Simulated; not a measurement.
# The hydrogen on a lattice site H_Se in CdSe (P6_3mc) at charge +1, part 2 of 2

Aim: the structure, spin and electronic states of H_Se in CdSe (P6_3mc) with charge +1. The model is a cell of 72 host atoms with 1 Se taken out and 1 H put in.

Plane-wave PAW DFT, r2SCAN; relaxation and single points of a defect supercell at fixed charge in a uniform background.

So far: Starting point; Relaxing the atoms, r2SCAN.

### 2. Relaxing the atoms, r2SCAN (continued)

Level of this step: plane-wave PAW DFT, r2SCAN; relaxation of all atoms of a defect supercell at fixed charge in a uniform background; PAW set soft_1.

The steps of the relaxation:

```tsv
step	energy less that of the first step (eV)	largest force component (eV/Å)
1	0.0000	0.6542
2	-0.4209	0.7334
3	-0.7335	0.3564
4	-0.9286	0.2974
5	-1.0780	0.3089
6	-1.1903	0.1699
7	-1.2330	0.0864
8	-1.2386	0.0610
9	-1.2427	0.0314
10	-1.2435	0.0092
```

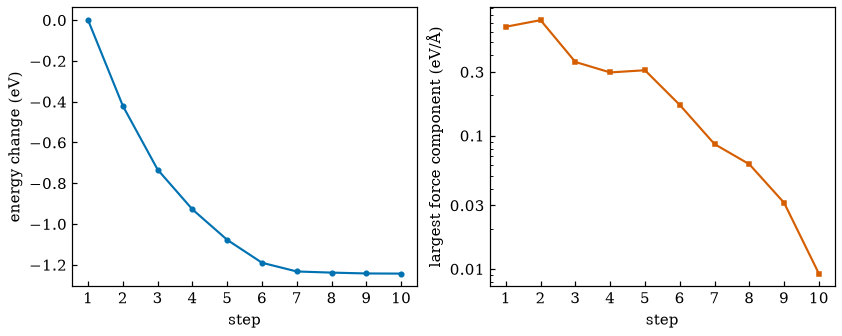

Energy and largest force along the relaxation.

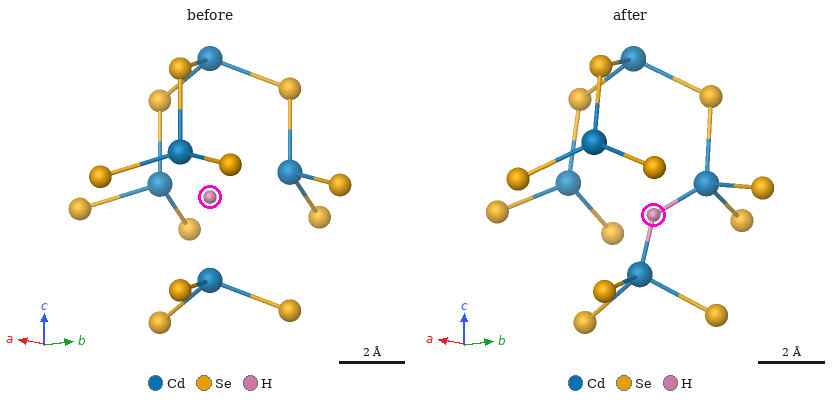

Before and after: the atoms that start within 5 Å of the centre. H36, which moves most, is ringed if it is among them.

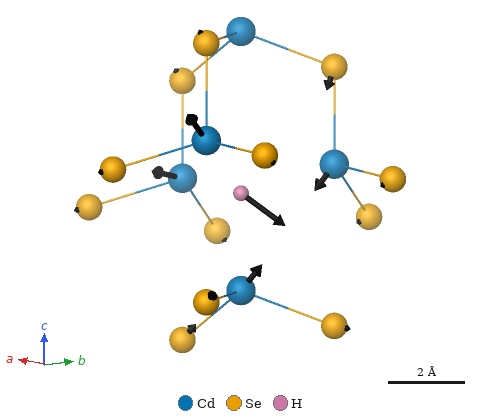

Displacements in the relaxation from the typed sites near the centre, exaggerated, the mean shift taken out; the longest in the cell stands for 0.81 Å.

The atoms that moved most (Å, from the sites as typed, ahead of the random displacement, the mean shift of all atoms taken out):

```tsv
atom	dx	dy	dz	length
H36	-0.570	0.329	-0.472	0.810
Cd61	0.541	0.298	0.210	0.653
Cd29	0.012	-0.615	0.209	0.650
Cd34	-0.205	0.116	0.306	0.386
Cd37	0.190	-0.108	-0.311	0.380
Se39	0.066	-0.038	-0.239	0.251
Se59	-0.149	-0.059	0.120	0.200
Se27	-0.025	0.156	0.116	0.196
```

The largest force component ends at 0.0092 eV/Å, within the tolerance of 0.02 eV/Å. The energy fell by 1.24 eV, counted from the randomly displaced start.

Neighbours of H36 at the end:

```tsv
atom	distance (Å)
Cd34	1.930
Cd37	1.933
Se35	3.645
Se12	3.761
Se44	3.762
Cd29	3.831
Cd61	3.834
Se59	4.019
Se27	4.023
```

### 3. Levels and charges at this geometry

The relaxed structure is kept and the sampling changed to a 2×2×2 shifted mesh. This run also reports how far each state near the gap is spread.

The sampling is now a 2×2×2 shifted mesh.

qp1.point/input.yaml

```yaml
crystal:
  checkpoint: "../qp1.relax.run"
  host: checkpoint
total_charge: 1
basis:
  ecutwfc: 500
  xc_grid: 2
hamiltonian:
  xc: r2scan
  pseudopotentials: { kind: paw, paw: { folder: soft_1 } }
kpoints:
  mp_grid: { grid: [2, 2, 2], shift: [0.5, 0.5, 0.5] }
scf:
  occupations: { method: fermi_dirac, width: 0.01 }
  max_iter: 60
output:
  forces: true
  eigenvalues: true
  charged_corrections:
    epsilon: [8.02, 8.02, 8.09]
    static_epsilon: [11.43, 11.43, 12.09]
    defect_position: [0.555556, 0.444444, 0.437971]
  eigenstates: { localisation: true }
  populations: true
  band_densities: [{ bands: [v1, v1] }, { bands: [c1, c1] }]
  write_density: true
  write_potential: true
  volumetric_format: npy
checkpoint:
  read: "../qp1.relax.run"
  write: "../qp1.point.run"
  compress: false
  write_wavefunctions: false
  write_every: 100000
```

On the command line:

```console
$ dft run input.yaml --threads 5 --pin off --max-ram 37683MiB --backend cuda --events-out ev --progress --plain --runs-dir out
```

Numbers of over 12 decimals in the logs are rounded to 6 here.

Log:

```text
[...]
crystal.checkpoint: the structure is that of <dir>, a `relax` run, at its step 10: its result, under r2scan at a charge of 1 e; 72 atoms read, 0 with a starting moment; crystal.structure_sha256 for this input is
[...]
GPU FFT provider: cuFFT
GPU libraries: cuBLAS 13.8.2, cuFFT 12.4.0, cuSOLVER 12.3.4
Crystal: 72 atoms, lattice volume = 2079.577 Å³
Basis set: ecut = 500 eV, 52785 PW (Γ), exchange–correlation on 192×192×216 points (8 copies of the dense FFT grid, shifted against one another)
Bands: 768, of which v1, the nominal top of the filled ones, is band 640 counted from 1 (639 counted from 0)
Symmetry: 1 space group operations
[...]
k-points: 4 of 8 (time reversal used)
[...]
Stability of the state it starts from, as read at its close in the unpolarized treatment: not read negative (Ritz values of 1 − χ₀K, real part plus size of imaginary part, from 0.94 to 1.1, by its mixing steps under no symmetry)
[...]
GPU buffer pool allocated for 995328 grid points (all kernels)
[...]
SCF iter   7: F=-489467.455204 eV  HF=-489467.455204 eV  |F-HF|=1.07e-8  |Δ(HF+E_count)|=   2.79e-9  Δρ=9.78e-7  dr2=2.78e-8  dr2_τ=7.77e-10  ethr=7.81e-12  ⟨swp⟩=11.0  Hψ=26292  notcnv=0
SCF 1 converged in 7 iterations: F = -489467.455204 eV  dr2 = 2.78e-8
[...]
SCF converged after 7 iterations
Free energy (F): -489467.455204 eV
[...]
Internal energy: -489467.455204 eV  (E = F + TS)
E sigma→0 (E₀):  -489467.455204 eV
Fermi energy:    7.344165 eV
[...]
--- Forces (eV/Å), atoms counted from 1 ---
  atom   1  Cd     0.01967880    -0.01113263     0.01604690
  atom   2  Cd    -0.01429383     0.01683271     0.00610951
  [... 9 atoms left out ...]
  atom  12  Se    -0.01713353    -0.00096982    -0.01819738
  [... 14 atoms left out ...]
  atom  27  Se    -0.00372358    -0.02090907    -0.02102338
  [... 1 atom left out ...]
  atom  29  Cd     0.00541118     0.00793465    -0.00052269
  [... 4 atoms left out ...]
  atom  34  Cd    -0.00741566     0.00666143     0.00284773
  [... 1 atom left out ...]
  atom  36  H     -0.00070963    -0.00070881     0.00660497
  atom  37  Cd     0.02063645    -0.01121181     0.02511404
  [... 1 atom left out ...]
  atom  39  Se     0.01368070    -0.00439620    -0.02815372
  [... 4 atoms left out ...]
  atom  44  Se    -0.00588068     0.01132779    -0.01500953
  [... 14 atoms left out ...]
  atom  59  Se     0.01621539     0.01696572    -0.02684922
  [... 1 atom left out ...]
  atom  61  Cd    -0.00382527    -0.01261617    -0.00195228
  [... 11 atoms left out ...]
  max |Σ_I F_I| component: 8.85e-4 eV/Å
[...]
F Makov-Payne    = n/a  (the rows are of the electrons' constant alone; dft place-levels tells what screens the charge)
[...]
--- Band table (eV) ---
[...]
[... further k-points left out ...]
--- Löwdin populations: 72 sites ---
  site symbol       q [e]
     0     Cd     18.7323
     1     Cd     18.7324
  [... 9 atoms left out ...]
    11     Se     17.0846
  [... 14 atoms left out ...]
    26     Se     17.0683
  [... 1 atom left out ...]
    28     Cd     18.7836
  [... 4 atoms left out ...]
    33     Cd     18.7309
  [... 1 atom left out ...]
    35      H      1.5528
    36     Cd     18.7316
  [... 1 atom left out ...]
    38     Se     17.0611
  [... 4 atoms left out ...]
    43     Se     17.0844
  [... 14 atoms left out ...]
    58     Se     17.0684
  [... 1 atom left out ...]
    60     Cd     18.7837
  [... 11 atoms left out ...]
  spilling = 0.004867 (of n_electrons = 1280.000000)
--- Band densities, each state counted as filled ---
  window                                       electrons  max residual (eV)  cut levels
  bands: [v1, v1]                               2.000000             2.5e-9           0
  bands: [c1, c1]                               2.000000             9.9e-5           0
```

Wall time 30 s (1 × NVIDIA H100 80GB HBM3 with 5 threads of AMD EPYC 7R13 (Zen 3), shared host); peak memory 6.2 GiB.

Under r2SCAN at a 2×2×2 shifted mesh the largest force component on this structure is 0.03 eV/Å.

From eigenstates.tsv, first k-point; energies on the run's zero. The participation number counts the atoms that a state is spread over, of 72; bands count from 0.

```tsv
spin	band	energy (eV)	occupation	participation	largest share on	share
both	634	6.034	2.00	42.4	Se72	0.05
both	635	6.072	2.00	44.4	Se16	0.05
both	636	6.089	2.00	41.4	Se64	0.05
both	637	6.122	2.00	43.8	Se48	0.04
both	638	6.236	2.00	45.3	Se67	0.04
both	639	6.298	2.00	44.1	Se24	0.04
both	640	8.733	0.00	66.2	Cd61	0.03
both	641	9.072	0.00	30.5	Cd37	0.09
both	642	9.232	0.00	37.3	Cd29	0.10
both	643	9.480	0.00	50.0	Cd61	0.06
both	644	9.627	0.00	48.4	Cd61	0.06
```

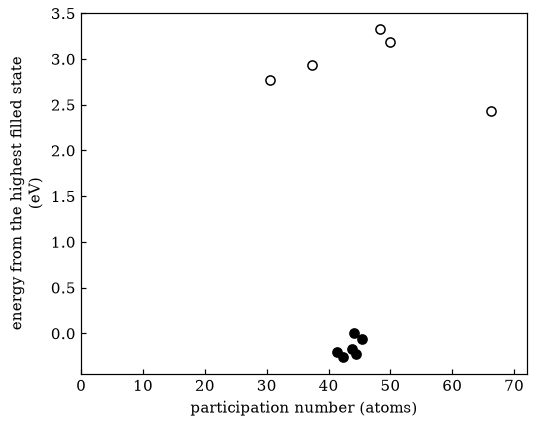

States next to the filling edge at the first k-point: energy against spread. Filled marks are occupied, open marks empty.

Under r2SCAN at the first k-point of a 2×2×2 shifted mesh, the highest filled state is spread over 44 of 72 atoms, and the lowest empty one, 2.44 eV above it, is spread over 66 of 72 atoms.

Valence electrons by atom (Löwdin), nearest atoms first, with the excess over far atoms of the same element, which can also hold differences between inequivalent host sites (the log counts sites from 0):

```tsv
atom	distance from the centre (Å)	electrons	excess
H36	0.81	1.553	-
Cd37	2.36	18.732	-0.002
Cd34	2.37	18.731	-0.003
Cd61	3.30	18.784	0.050
Cd29	3.31	18.784	0.050
Se39	4.10	17.061	-0.019
Se59	4.15	17.068	-0.011
Se27	4.16	17.068	-0.011
```

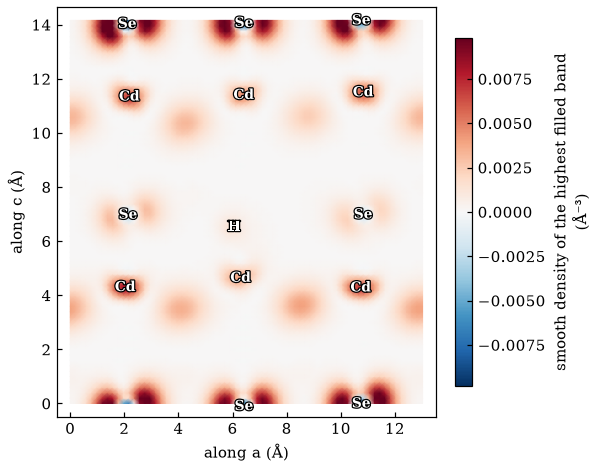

Smooth density of the highest filled band in the ac plane at fractional y = 0.444, through the centre, with atoms of Cd and Se and H within 0.45 Å of it.

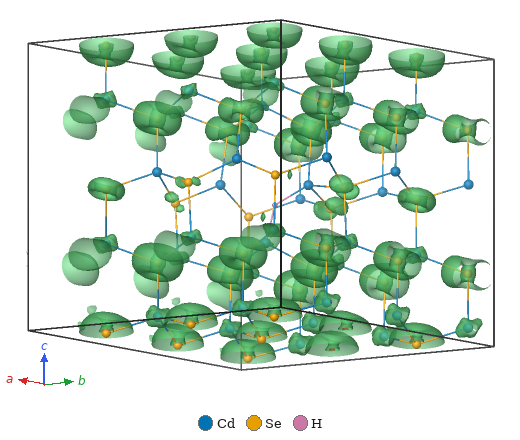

Surfaces of smooth density of the highest filled band = ±0.0039 Å⁻³, which hold about 50 % of the integral of its size. The two colours are the two signs. H lies hidden behind other atoms in this view.

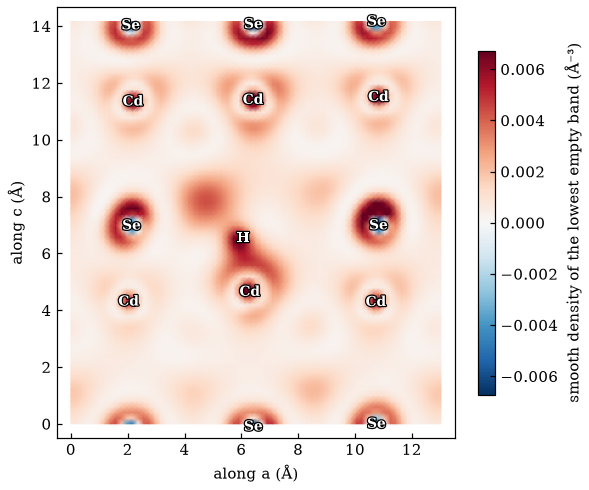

Smooth density of the lowest empty band in the ac plane at fractional y = 0.444, through the centre, with atoms of Cd and Se and H within 0.45 Å of it.

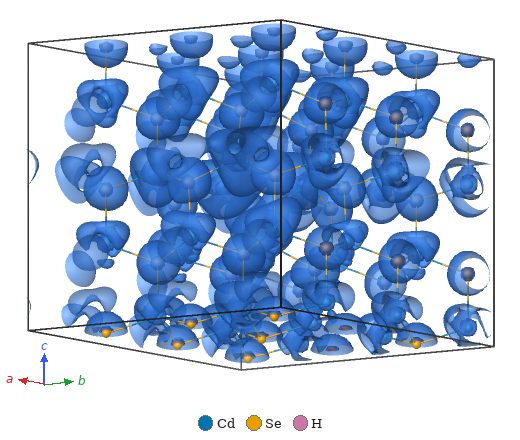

Surfaces of smooth density of the lowest empty band = ±0.0013 Å⁻³, which hold about 50 % of the integral of its size. The two colours are the two signs. H lies hidden behind other atoms in this view.

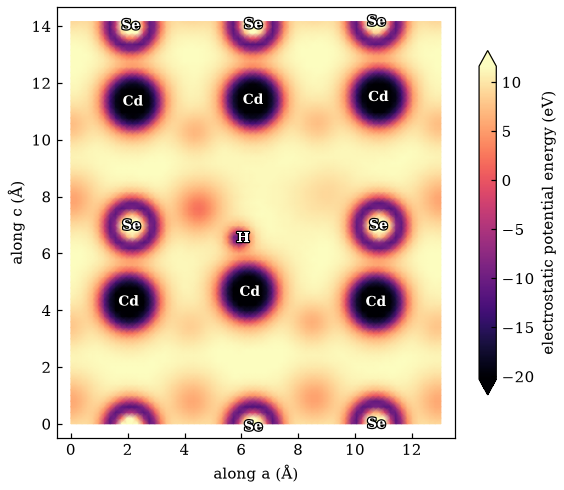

Electrostatic potential energy in the ac plane at fractional y = 0.444, through the centre, with atoms of Cd and Se and H within 0.45 Å of it. With pseudopotentials it is smooth inside the atoms' cores, unlike the true potential.

From the caveats of place-levels on the r2SCAN run of this state at a 2×2×2 shifted mesh, each cut to its opening words:

- charge +1: how wide its charge is, is not read beside other atoms or cores, and a band state would take no correction
- charge +1: its displacements don't fall off away from the defect: farther atoms stand 0.053 Å off the host's places

### 4. Outcome

| Item | Value |
| --- | --- |
| charge | +1 |
| total moment | none, the run has no spin polarisation |
| energy gained in the first finished relaxation of this state as set up | 1.24 eV, from the randomly displaced start |
| largest displacement from the ideal sites | 0.81 Å |
| neighbours of H36 | Cd 1.93, Cd 1.93, Se 3.64, Se 3.76, Se 3.76, Cd 3.83, Cd 3.83 Å |
| move of H36 off its site | 0.81 Å |
| highest filled state at the first k-point | spread over 44 of 72 atoms |
| lowest empty state at the first k-point | 2.44 eV above it, spread over 66 of 72 atoms |

What this shows: At charge +1 the cell relaxes by 1.24 eV from its start (a figure that depends in part on that start) in its first finished relaxation; after the last one (r2SCAN) atoms stand up to 0.81 Å from the ideal sites; at the first k-point the highest filled state is spread over 44 of 72 atoms and the lowest empty one lies 2.44 eV above it. place-levels (r2SCAN) holds charge +1 at 0 μB, and puts (+2/+1) at 0.00 eV (with band filling) and (+1/0) at 1.90 eV (no change of the lowest state) above the valence top, with a gap of 1.10 eV. The energy fell by 1.243 eV from the randomly displaced start; against the sites as typed, H36 ends farthest off, by 0.81 Å, once the mean shift is taken out. H36 ends 0.81 Å from where it was put, so the defect's name tells the start alone. Against a neutral run at the same places, place-levels reads the difference in charge as wide (4.37 Å where it is widest against the cell, wide from 1.95 Å); the carrier so read can be that of either run. Limits: r2SCAN makes the gap too small and tends to spread out bound carriers; spin–orbit coupling, which can matter with heavy atoms, is left out.

[Logs are printed without paths, hosts, clocks, repeated set-up lines and the standing remarks that a program may print on its own settings, such as how far it seeks lower states.]

[Hosts, paths, dates, database ids (printed as entryN), source tags and the programs' standing remarks are cut or masked in the printed files.]

[A defect's name tells the site on which it was built; relaxed atoms can leave that site.]

[For some hosts the program warned that the k-mesh of the response run may be too coarse for force constants and the static dielectric constant; such warnings are not shown here.]
